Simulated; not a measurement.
# LaB6 (CaB6 type): from the first guess to the electronic structure, part 2 of 2

Aim: bring LaB6 (CaB6 type) to zero pressure, then compute its bands, density of states and charges.

DFT r²SCAN, scalar-relativistic, plane waves, PAW (the target; the first runs use scalar-relativistic PBE). The steps go on from the part before.

## Step 4: Next volume: 10.216 Å³/atom, atoms relaxed

The input, input.yaml:

```yaml
crystal:
  lattice:
    - [4.1507864401, 0.0, 0.0]
    - [0.0, 4.1507864401, 0.0]
    - [0.0, 0.0, 4.1507864401]
  atoms:
    - { symbol: La, position: [0.0, 0.0, 0.0] }
    - { symbol: B, position: [0.2001017828, 0.5, 0.5] }
    - { symbol: B, position: [0.7998982172, 0.5, 0.5] }
    - { symbol: B, position: [0.5, 0.5, 0.2001017828] }
    - { symbol: B, position: [0.5, 0.5, 0.7998982172] }
    - { symbol: B, position: [0.5, 0.2001017828, 0.5] }
    - { symbol: B, position: [0.5, 0.7998982172, 0.5] }
basis:
  ecutwfc: 500
  ecutrho_ratio: 4
kpoints:
  mp_grid: { grid: [8, 8, 8] }
hamiltonian:
  xc: r2scan
scf:
  occupations: { method: gaussian, width: 0.05 }
output:
  forces: true
  stress: true
  eigenvalues: true
relax:
  f_tol: 0.01
  max_steps: 40
```

Run with:

```sh
> dft run input.yaml --threads 4 --pin off --max-ram 8192MiB --backend cpu --events-out ev --progress --plain --runs-dir out
```

The log of the run, shortened:

```text
Warning: output.stress: scf.convergence.dr2_threshold = 1e-7 eV (the SCF's general default) is looser than the 7e-10 eV advised for a printed stress (1e-10 eV for each atom of the cell: 7). What an SCF threshold leaves in a stress goes as its square root, and in the free energy as the [...]
Warning: RAYON_NUM_THREADS=4 ignored (pool sized by the plan → 4); use --threads N
[...]
Pseudopotentials: kind: paw
Pseudopotential: La, paw, valence charge 11, recommended cutoff 500 eV (meta_gga), La.paw
Pseudopotential: B, paw, valence charge 3, recommended cutoff 500 eV (meta_gga), B.paw
Functional definition: r2SCAN
[...]
Crystal: 7 atoms, lattice volume = 71.514 Å³
Basis set: ecut = 500 eV, 1839 PW (Γ), exchange–correlation on 128×128×128 points (64 copies of the dense FFT grid, shifted against one another)
Bands: 22, of which v1, the nominal top of the filled ones, is band 15 counted from 1 (14 counted from 0)
Symmetry: 48 space group operations
Space group: Pm-3m (ITA 221), of the structure as read, at distance tolerance 4.2e-5 Å
[...]
  atom   3  B      0.00802162    -0.00000000     0.00000000
  atom   4  B     -0.00000000    -0.00000000    -0.00802162
  atom   5  B     -0.00000000    -0.00000000     0.00802162
  atom   6  B     -0.00000000    -0.00802162     0.00000000
  atom   7  B      0.00000000     0.00802162     0.00000000
[...]
--- Stress (GPa, compression-positive) ---
        0.204728       0.000000       0.000000
        0.000000       0.204728       0.000000
        0.000000       0.000000       0.204728
  P = ⅓ Tr σ = 0.2047 GPa (2.047 kbar)
--- Band table (eV; the first three rows and the last of 35) ---
[... band rows left out ...]
[...]
--- Relaxed structure (2 steps of the walk, 2 accepted, 0 SCFs on fresh bases) ---
  F+E_penalty+E_count = -7208.40301198 eV   max|allowed force component| = 8.029e-3 eV/Å
  atoms:
    - { symbol: La, position: [2.2647207904480607e-35, 3.866596471496689e-36, -4.664357793274418e-22] }
    - { symbol: B, position: [0.2000751123117446, 0.5, 0.5] }
    - { symbol: B, position: [0.7999248876882553, 0.5, 0.5] }
    - { symbol: B, position: [0.5, 0.5, 0.2000751123117446] }
    - { symbol: B, position: [0.5, 0.5, 0.7999248876882553] }
    - { symbol: B, position: [0.5, 0.2000751123117446, 0.5] }
    - { symbol: B, position: [0.5, 0.7999248876882553, 0.5] }
```

Run time: 4.8 s. Hardware: 4 threads of Arm Neoverse V2, shared host; peak memory 0.56 GiB.

How the relaxation went:

```
step  energy from step 1 (meV/atom)  largest force component (eV/Å)
   1                            0.0                           0.015
   2                            0.0                           0.008
```

Step 1 is the start.

Read off: volume 10.216 Å³/atom, pressure 0.20 GPa, no gap.

## Step 5: Volume 10.228 Å³/atom, atoms relaxed

The input, input.yaml:

```yaml
crystal:
  lattice:
    - [4.1523441329, 0.0, 0.0]
    - [0.0, 4.1523441329, 0.0]
    - [0.0, 0.0, 4.1523441329]
  atoms:
    - { symbol: La, position: [0.0, 0.0, 0.0] }
    - { symbol: B, position: [0.2000751123, 0.5, 0.5] }
    - { symbol: B, position: [0.7999248877, 0.5, 0.5] }
    - { symbol: B, position: [0.5, 0.5, 0.2000751123] }
    - { symbol: B, position: [0.5, 0.5, 0.7999248877] }
    - { symbol: B, position: [0.5, 0.2000751123, 0.5] }
    - { symbol: B, position: [0.5, 0.7999248877, 0.5] }
basis:
  ecutwfc: 500
  ecutrho_ratio: 4
kpoints:
  mp_grid: { grid: [8, 8, 8] }
hamiltonian:
  xc: r2scan
scf:
  occupations: { method: gaussian, width: 0.05 }
output:
  forces: true
  stress: true
  eigenvalues: true
relax:
  f_tol: 0.01
  max_steps: 40
```

Run with:

```sh
> dft run input.yaml --threads 4 --pin off --max-ram 8192MiB --backend cpu --events-out ev --progress --plain --runs-dir out
```

The log of the run, shortened:

```text
Warning: output.stress: scf.convergence.dr2_threshold = 1e-7 eV (the SCF's general default) is looser than the 7e-10 eV advised for a printed stress (1e-10 eV for each atom of the cell: 7). What an SCF threshold leaves in a stress goes as its square root, and in the free energy as the [...]
Warning: RAYON_NUM_THREADS=4 ignored (pool sized by the plan → 4); use --threads N
[...]
[... 4 set-up lines as earlier in the session ...]
[...]
Crystal: 7 atoms, lattice volume = 71.595 Å³
Basis set: ecut = 500 eV, 1839 PW (Γ), exchange–correlation on 128×128×128 points (64 copies of the dense FFT grid, shifted against one another)
Bands: 22, of which v1, the nominal top of the filled ones, is band 15 counted from 1 (14 counted from 0)
[... 2 set-up lines as earlier in the session ...]
[...]
  atom   2  B     -0.00392964     0.00000000     0.00000000
  atom   3  B      0.00392964    -0.00000000    -0.00000000
  atom   4  B      0.00000000     0.00000000    -0.00392964
  atom   5  B      0.00000000    -0.00000000     0.00392964
  atom   6  B     -0.00000000    -0.00392964     0.00000000
  atom   7  B      0.00000000     0.00392964     0.00000000
[...]
--- Stress (GPa, compression-positive) ---
       -0.001317       0.000000       0.000000
        0.000000      -0.001317       0.000000
        0.000000       0.000000      -0.001317
  P = ⅓ Tr σ = -0.0013 GPa (-0.013 kbar)
--- Band table (eV; the first three rows and the last of 35) ---
[... band rows left out ...]
[...]
--- Relaxed structure (2 steps of the walk, 2 accepted, 0 SCFs on fresh bases) ---
  F+E_penalty+E_count = -7208.40306317 eV   max|allowed force component| = 3.957e-3 eV/Å
  atoms:
    - { symbol: La, position: [0.0, 0.0, 0.0] }
    - { symbol: B, position: [0.2000751123, 0.5, 0.5] }
    - { symbol: B, position: [0.7999248877000001, 0.5, 0.5] }
    - { symbol: B, position: [0.5, 0.5, 0.2000751123] }
    - { symbol: B, position: [0.5, 0.5, 0.7999248877000001] }
    - { symbol: B, position: [0.5, 0.2000751123, 0.5] }
    - { symbol: B, position: [0.5, 0.7999248877000001, 0.5] }
```

Wall time 4.7 s (4 threads of Arm Neoverse V2, shared host); peak memory 0.56 GiB.

Step by step:

```
step  energy from step 1 (meV/atom)  largest force component (eV/Å)
   1                            0.0                           0.004
   2                            0.0                           0.004
```

Step 1 is the start.

Result: volume 10.228 Å³/atom, pressure 0.00 GPa, a metal on this mesh.

## Step 6: The volume search in one table

```
step   level   mesh  relaxed  volume (Å³/atom)  pressure (GPa)
   2     PBE  6×6×6      all            10.257           -0.19
   3  r²SCAN  8×8×8    atoms            10.257           -0.52
   4  r²SCAN  8×8×8    atoms            10.216            0.20
   5  r²SCAN  8×8×8    atoms            10.228            0.00
```

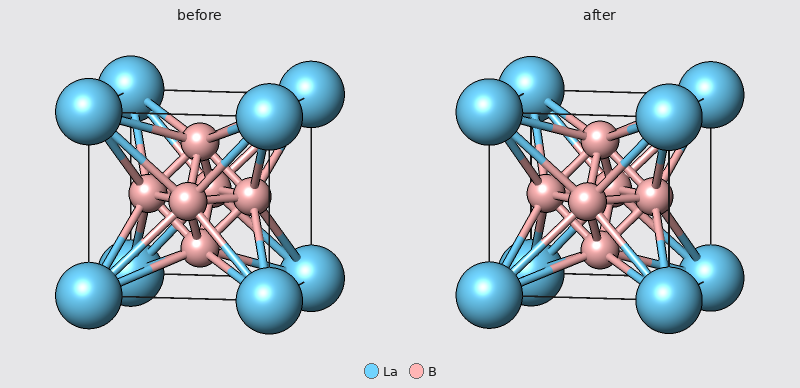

Before and after, drawn at the same scale.

How the cell compares, before and after:

| cell as typed | before | after | change |
| --- | --- | --- | --- |
| a (Å) | 4.171 | 4.152 | -0.4 % |
| b (Å) | 4.171 | 4.152 | -0.4 % |
| c (Å) | 4.171 | 4.152 | -0.4 % |
| volume (Å³/atom) | 10.365 | 10.228 | -1.3 % |
| shortest distance (Å) | 1.701 | 1.662 | -2.3 % |
| space group | Pm-3m | Pm-3m | same |

## Step 7: The electronic structure

input.yaml: that of step 5 with these lines changed.

```diff
@@ -18,2 +18,7 @@
   mp_grid: { grid: [8, 8, 8] }
+  band_path:
+    path:
+      - [[0.0, 0.0, 0.0], [0.0, 0.5, 0.0], [0.5, 0.5, 0.0], [0.0, 0.0, 0.0], [0.5, 0.5, 0.5], [0.0, 0.5, 0.0]]
+      - [[0.5, 0.5, 0.5], [0.5, 0.5, 0.0]]
+    npoints: 14
 hamiltonian:
@@ -22,2 +27,3 @@
   occupations: { method: gaussian, width: 0.05 }
+  n_extra_bands: 20
 output:
@@ -26,4 +32,9 @@
   eigenvalues: true
-relax:
-  f_tol: 0.01
-  max_steps: 40
+  populations: true
+  hubbard: { sites: [{ species: La, l: f }] }
+  dos: { projected: true, de: 0.02, nscf_kmesh: { grid: [12, 12, 12] } }
+  bader: true
+  write_density: true
+  write_potential: true
+  elf: true
+  volumetric_format: npy
```

Run with:

```sh
> dft run input.yaml --threads 4 --pin off --max-ram 8192MiB --backend cpu --events-out ev --progress --plain --runs-dir out
```

The log of the run:

```text
Warning: RAYON_NUM_THREADS=4 ignored (pool sized by the plan → 4); use --threads N
La: projections on atomic orbitals take those of the free atom [Kr 4d10] 4f0 5s2 5p6 5d1 6s2, of charge +0.00 (hamiltonian.pseudopotentials.projection_atoms); the dataset's partial waves leave at most 1.9e-5 of an orbital's norm unspanned inside its sphere
scf.n_extra_bands = 20 over 15 filled bands (N_el = 29.0): the run solves 35 bands
[... 5 set-up lines as earlier in the session ...]
  parameter k0 = 0.174
  parameter k1 = 0.065
  parameter a1 = 4.9479
  exchange = r2scan_x(k0 = k0, k1 = k1, a1 = a1)
  correlation = r2scan_c
Crystal: 7 atoms, lattice volume = 71.595 Å³
Basis set: ecut = 500 eV, 1839 PW (Γ), exchange–correlation on 128×128×128 points (64 copies of the dense FFT grid, shifted against one another)
Bands: 35, of which v1, the nominal top of the filled ones, is band 15 counted from 1 (14 counted from 0)
[... 2 set-up lines as earlier in the session ...]
k-points: 35 of 512
[... 3 set-up lines as earlier in the session ...]
PAW frozen core: La, regenerated for the run's functional (the file was generated under x = pbe(κ = 0.804, μ = 0.2195149727645171), c = pbe(β = 0.06672455060314922))
PAW frozen core: B, regenerated for the run's functional (the file was generated under x = pbe(κ = 0.804, μ = 0.2195149727645171), c = pbe(β = 0.06672455060314922))
PAW one-centre angular grid: La, 974 points (default); XC on 160 Gauss nodes
PAW one-centre angular grid: B, 302 points (default); XC on 160 Gauss nodes
[... 2 set-up lines as earlier in the session ...]
Functional: x = r2scan, c = r2scan; τ floored in thin density (d = 2e-4 eV/Å³)
SCF iter   1: F=—  HF=-7208.301983 eV  |F-HF|=—  |Δ(HF+E_count)|=         —  Δρ=1.03e-2  dr2=9.74e-2  dr2_τ=9.00e-1  ethr=1.77e-3  ⟨swp⟩=5.3  Hψ=5300  notcnv=0  defer=144
preconditioner: auto → Resta (q_TF=auto, 2.347 Å⁻¹)  ε∞=3.5  [insulator: Δε(μ)=0.153 eV  Ē_g=14.425 eV  σ=0.050 eV  W_gap=0.55  n_scr=18 (ndim 8)  ℏωp=22.8 eV  f_vac=0.000  D(μ)=0.81/eV (n_scr^D=0)  ε∞_Penn≈3.5]
SCF iter   2: F=—  HF=-7208.404441 eV  |F-HF|=—  |Δ(HF+E_count)|=   1.02e-1  Δρ=4.60e-3  dr2=1.15e-2  dr2_τ=1.16e-3  ethr=3.36e-4  ⟨swp⟩=3.0  Hψ=2408  notcnv=0  defer=440
SCF iter   3: F=—  HF=-7208.402857 eV  |F-HF|=—  |Δ(HF+E_count)|=   1.58e-3  Δρ=1.25e-3  dr2=5.49e-4  dr2_τ=3.49e-5  ethr=3.97e-5  ⟨swp⟩=2.1  Hψ=1581  notcnv=0  defer=440
SCF iter   4: F=—  HF=-7208.403050 eV  |F-HF|=—  |Δ(HF+E_count)|=   1.94e-4  Δρ=3.26e-4  dr2=4.92e-5  dr2_τ=7.53e-7  ethr=1.89e-6  ⟨swp⟩=2.3  Hψ=1568  notcnv=0  defer=440
SCF iter   5: F=—  HF=-7208.403062 eV  |F-HF|=—  |Δ(HF+E_count)|=   1.18e-5  Δρ=5.73e-5  dr2=1.48e-6  dr2_τ=7.37e-8  ethr=1.70e-7  ⟨swp⟩=2.0  Hψ=1538  notcnv=0  defer=440
SCF iter   6: F=-7208.403063 eV  HF=-7208.403063 eV  |F-HF|=1.42e-8  |Δ(HF+E_count)|=   9.21e-7  Δρ=8.83e-6  dr2=6.63e-8  dr2_τ=1.64e-9  ethr=3.45e-10  ⟨swp⟩=13.9  Hψ=8983  notcnv=0
SCF 1 converged in 6 iterations: F = -7208.403063 eV  dr2 = 6.63e-8
NSCF: frozen V_eff on 86 k-points
NSCF: frozen V_eff on 84 k-points
SCF converged after 6 iterations
Free energy (F): -7208.403063 eV
Harris-Foulkes:  -7208.403063 eV  (|F-HF|=1.42e-8)
Internal energy: -7208.402016 eV  (E = F + TS)
E sigma→0 (E₀):  -7208.402540 eV
Entropy (-TS):   -0.001047 eV (-0.150 meV/atom)
Fermi energy:    12.285027 eV
--- Per-component energies (eV) ---
  E_band       = 35.888304
  E_kinetic    = 491.913420
  E_local      = -382.833562  (includes V_loc(G=0)·N_el)
  E_nonlocal   = 162.708528
  E_hartree    = 118.672052
  E_xc         = -323.601787
  E_vxc        = -411.756494  (∫ρ·V_xc dr)
  E_paw        = -5919.424995  (= ΣΔE_a)
  E_vpaw       = -81.284629  (= ΣTr[D̂ρ^β])
  E_aug_tail   = -0.000008  (compensation charges beyond the density's cutoff)
  E_vtau       = 19.795607  (kinetic-family band-sum trace: ∫τ·v_τ [+ j·A + Jᵃ·Aᵃ] dr)
  E_ewald      = -1355.793524
  E_core_change = -0.042140  (= ΣΔE_core)
  E_smearing   = -0.001047  (= −TS)
  E_closure    = -0.000000  (closes the sum)
  Σ components = -7208.403063   (vs F -7208.403063, Δ=0.00e0)
--- Forces (eV/Å), atoms counted from 1 ---
  atom   1  La    -0.00000000     0.00000000     0.00000000
  atom   2  B     -0.00380720     0.00000000    -0.00000000
  atom   3  B      0.00380720    -0.00000000     0.00000000
  atom   4  B      0.00000000    -0.00000000    -0.00380720
  atom   5  B     -0.00000000     0.00000000     0.00380720
  atom   6  B     -0.00000000    -0.00380720    -0.00000000
  atom   7  B      0.00000000     0.00380720     0.00000000
  max |Σ_I F_I| component: 2.65e-17 eV/Å
--- Stress (GPa, compression-positive) ---
       -0.001823       0.000000       0.000000
        0.000000      -0.001823       0.000000
        0.000000       0.000000      -0.001823
  P = ⅓ Tr σ = -0.0018 GPa (-0.018 kbar)
--- Band table (eV; the first three rows and the last of 35) ---
  k-point 0: bands = ["-22.0371", "-5.3369", "-5.3369", "-5.3369", "-4.2952", "3.9161", "4.2039", "4.2039", "4.2039", "4.7993", "4.7993", "10.3126", "10.3126", "10.3126", "12.5551", "12.5551", "12.5551", "13.9489", "13.9489", "14.3337", "14.5006", "14.5006", "14.5006", "15.6476", "15.6476", "15.6476", "16.7660", "16.7660", "16.7660", "19.3541", "19.6053", "19.6053", "19.6053", "25.8187", "25.8187"]
  k-point 1: bands = ["-22.0333", "-5.5243", "-5.3247", "-5.3247", "-4.0949", "2.9739", "4.1983", "4.1983", "4.3753", "4.8602", "5.8060", "9.8656", "9.8656", "10.3644", "11.8413", "13.0558", "13.0558", "14.0032", "14.3071", "14.3520", "14.5187", "14.5187", "14.6152", "15.6049", "15.6049", "16.1498", "16.5271", "16.5346", "16.5346", "18.3521", "20.3342", "20.3342", "20.7107", "23.8126", "25.7600"]
  k-point 2: bands = ["-22.0242", "-5.8484", "-5.2948", "-5.2948", "-3.7218", "1.9435", "4.1807", "4.1807", "4.6288", "5.0202", "7.1961", "9.1929", "9.1929", "10.4976", "10.8194", "13.7024", "13.7024", "14.0472", "14.4172", "14.5150", "14.5715", "14.5715", "15.0084", "15.0801", "15.0801", "15.9616", "17.0767", "17.0767", "17.3620", "17.5487", "21.4303", "21.7067", "21.7445", "21.7445", "25.5757"]
  k-point 34: bands = ["-21.9633", "-5.6105", "-5.6105", "-5.6105", "-3.3646", "1.5211", "1.5211", "1.5211", "7.2579", "7.2579", "7.2579", "9.7542", "9.7542", "9.7542", "13.9184", "14.2432", "14.2432", "14.2432", "14.2656", "14.2656", "14.2656", "16.7450", "16.7450", "16.9941", "16.9941", "16.9941", "17.5009", "18.2455", "19.3363", "19.3363", "19.3363", "19.9068", "19.9068", "19.9068", "20.9942"]
--- Löwdin populations: 7 sites ---
  site symbol       q [e]
     0     La     10.0044
     1      B      3.1515
     2      B      3.1515
     3      B      3.1515
     4      B      3.1515
     5      B      3.1515
     6      B      3.1515
  spilling = 0.002991 (of n_electrons = 29.000000)
--- Bader charges: 7 sites ---
  site symbol  charge [e]  shift [e]
     0     La      1.7585     0.0000
     1      B     -0.2931     0.0000
     2      B     -0.2931     0.0000
     3      B     -0.2931     0.0000
     4      B     -0.2931     0.0000
     5      B     -0.2931     0.0000
     6      B     -0.2931     0.0000
  estimated error of the sums over rays = 2.5e-4 e
--- Occupation matrices: 1 shell (Löwdin-built; ε = 2.00e-2, provisional) ---
  La0 f_4F: site group Oh (m-3m)
  La0 f_4F -      Tr n = 0.1436  λ = 0.015 0.015 0.015 0.023 0.023 0.023 0.030  [7× z3 0.14 (T1u 0.43) T1u(0.43)]
  Tr n, λ and their labels are of the run-group-symmetrised matrices; stabiliser: 96 of 96 elements of G0×{1,Θ} (closed), max defect 1.2e-16 at τ = 4.2e-3
```

Run time: 16 s. Hardware: 4 threads of Arm Neoverse V2, shared host; peak memory 0.56 GiB.

In short: volume 10.228 Å³/atom, pressure 0.00 GPa, no gap.

Levels next to the Fermi level at the named points, in eV from the Fermi level:

```
point             filled           empty
    Γ  -1.97 -1.97 -1.97  0.27 0.27 0.27
    X  -3.38 -2.50 -1.57  1.66 1.67 1.67
    M  -4.70 -3.06 -3.06  1.18 1.18 2.16
    R  -2.53 -2.53 -2.53  1.63 1.96 1.96
```

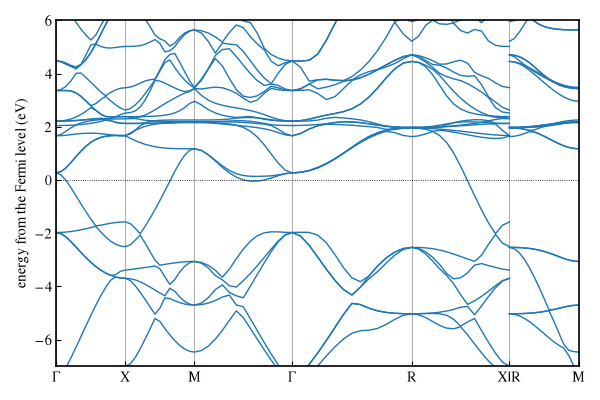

Bands along the path. Levels are joined in order of energy over 14 intervals a leg, so crossings can look like kinks. Deeper bands lie below the window.

Counts of states by energy window, in eV from the Fermi level:

```
from  to  total  B 2p  La 4f  La 5d
  -7  -6   1.30  0.93   0.01   0.11
  -6  -5   2.20  1.76   0.02   0.15
  -5  -4   3.22  2.65   0.03   0.30
  -4  -3   3.24  2.85   0.06   0.18
  -3  -2   1.20  1.05   0.03   0.08
  -2  -1   0.38  0.22   0.02   0.13
  -1   0   0.67  0.31   0.10   0.24
   0   1   1.30  0.51   0.42   0.32
   1   2   4.84  0.67   3.65   0.39
   2   3  10.70  0.58   8.84   1.09
   3   4   4.48  0.92   0.49   2.64
   4   5   2.59  0.79   0.14   1.35
   5   6   3.21  1.38   0.07   1.16
```

Below -7 eV the file holds 4.2 more states, down to its end at -10 eV.

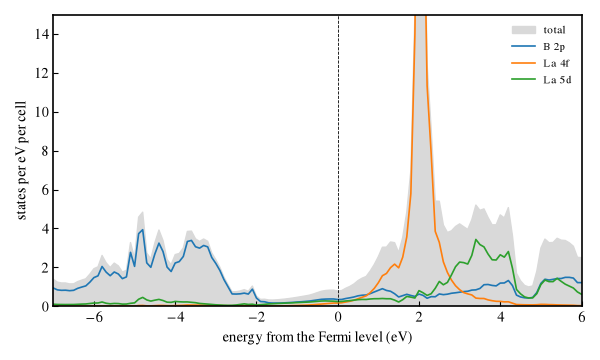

Total and projected density of states, in bins of 0.1 eV; the range shown is -7 to 6 eV. The tallest peak, 33 states per eV at 2.0 eV, runs off the scale.

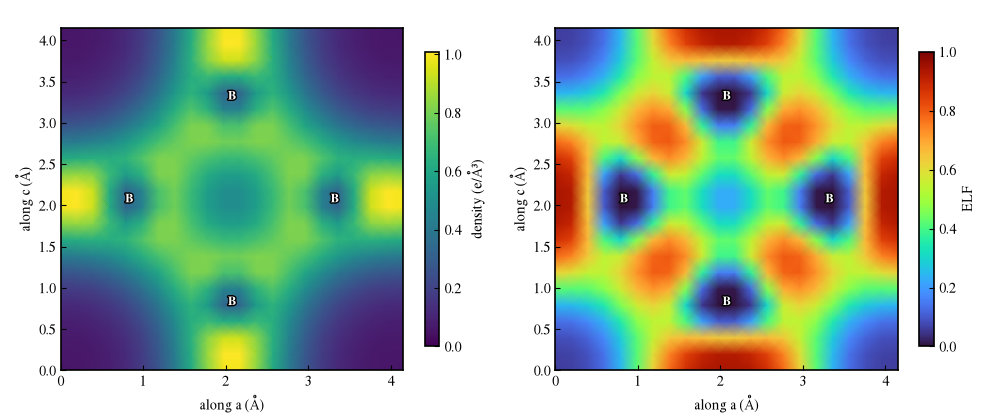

Density (left) and ELF (right) in a lattice plane of the grid's cell (edges 4.15 and 4.15 Å, at 0.500 of the third edge), which holds B. Only atoms in the plane are labelled. Both are smooth fields of the valence electrons: close to the nuclei they are not physical.

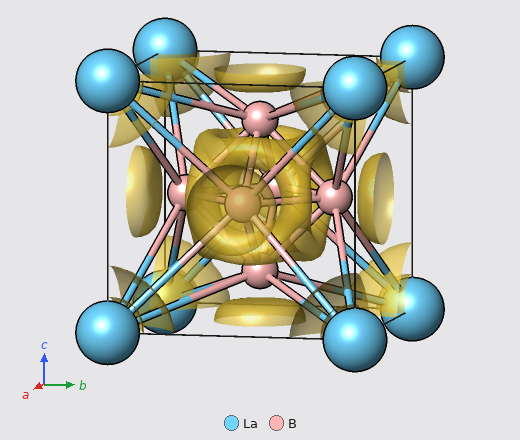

Surface of ELF = 0.74, drawn in one cell.

Outside the cores ELF peaks at 0.94 on the B–B line, 0.8 Å from B; 0.80 between the atoms, 0.9 Å from B.

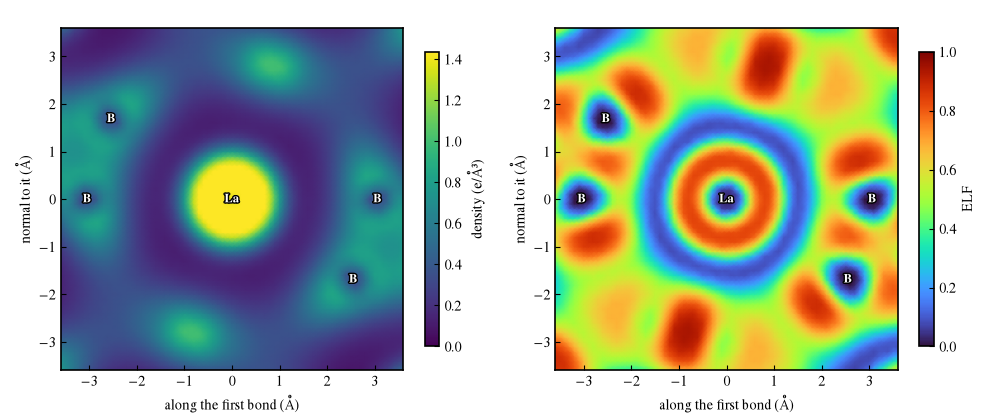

Density and ELF in the plane through atom 1 (La) and two of its nearest B neighbours; the density scale stops at 1.44 e/Å³.

## Step 8: Results

The summary covers parts 1 to 2. Changes of volume or cell count from the first structure of part 1.

```
                     quantity                                                                      value
                  space group                                                            Pm-3m (No. 221)
            conventional cell  a = 4.152 Å, b = 4.152 Å, c = 4.152 Å, α = 90.00°, β = 90.00°, γ = 90.00°
                       volume                                                             10.228 Å³/atom
                     pressure                                                                   0.00 GPa
                          gap                                                               none (metal)
    states at the Fermi level                                                       0.78 per eV per cell
                Bader charges                                                        La +1.76; B -0.29 e
highest ELF outside the cores                                                   0.94, about 0.8 Å from B
```

What this shows: From the first run shown, the volume went from 10.36 to 10.23 Å³/atom (-1.3 %) in 4 runs, where the pressure is zero within 0.01 GPa. There is no gap at this level of theory; the largest share of the states at the Fermi level is B 2p (45 % of the projected weight, then La 5d with 32 %). The Bader partition leaves La most positive, at +1.76 e. A measured lattice constant a of LaB6 is 4.157 Å (300 K; powder; “Magnetostriction of AlFe2B2 in High Magnetic Fields”, 2020, arxiv:2008.00057); the calculated 4.152 Å misses it by -0.1 %. The calculation is for 0 K without zero-point motion.
